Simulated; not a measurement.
# Dielectric function of ZrO₂

ZrO₂ (space group P4₂/nmc, No. 137), a = 3.596 Å and c = 5.177 Å. The run used r²SCAN, from independent transitions between the bands, on a mesh of 8 × 8 × 6 k-points with the bands interpolated in between, with Gaussian lines of 0.17 eV full width.

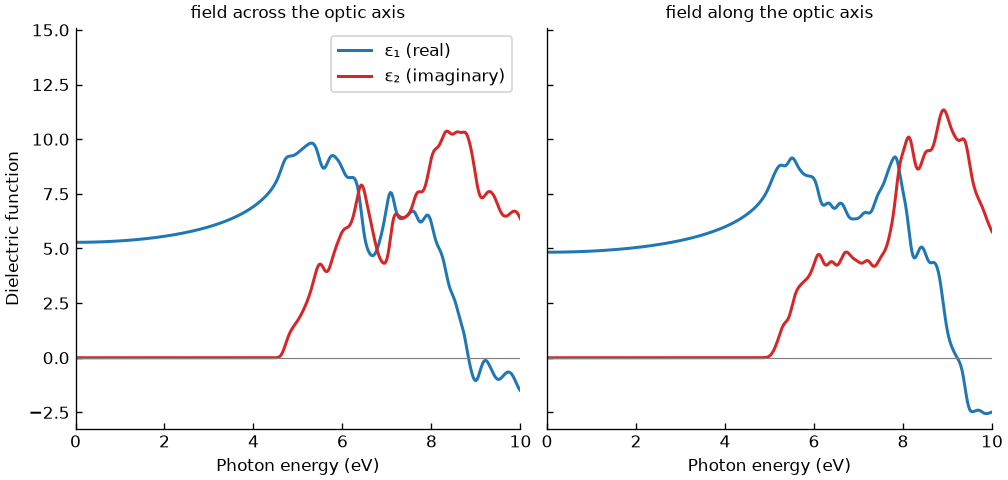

With the ions held still, the dielectric constant at zero frequency is 5.28 with the field across the optic axis; its root, 2.30, is the refractive index between the lattice vibrations and the gap. ε₂ is largest at 8.3 eV, where it reaches 10.4, with a further clear peak at 6.4 eV. ε₁ turns negative at 8.8 eV. With the field along the optic axis, ε₁ starts from 4.83 (an index of 2.20). ε₂ is largest at 8.9 eV, where it reaches 11.3, with a further clear peak at 8.1 eV. ε₁ turns negative at 9.2 eV. The smallest vertical gap is 4.68 eV.

The attraction between electron and hole is left out; it would move strength to lower energies. Local fields are left out too. The gap of r²SCAN is as a rule too small: direct transitions that show just above it here may need more energy in the real crystal. As a pure bulk crystal this form is stable only at raised temperature.

Unless a measurement is named, the values are calculated.

Cost of the run (SCF, optical response and bands, r2SCAN, ZrO2, 6 atoms, k-mesh 6×6×5, cutoff 500 eV, dense mesh 8×8×6): 42 s of wall time on 4 threads of Arm Neoverse V1, shared host.
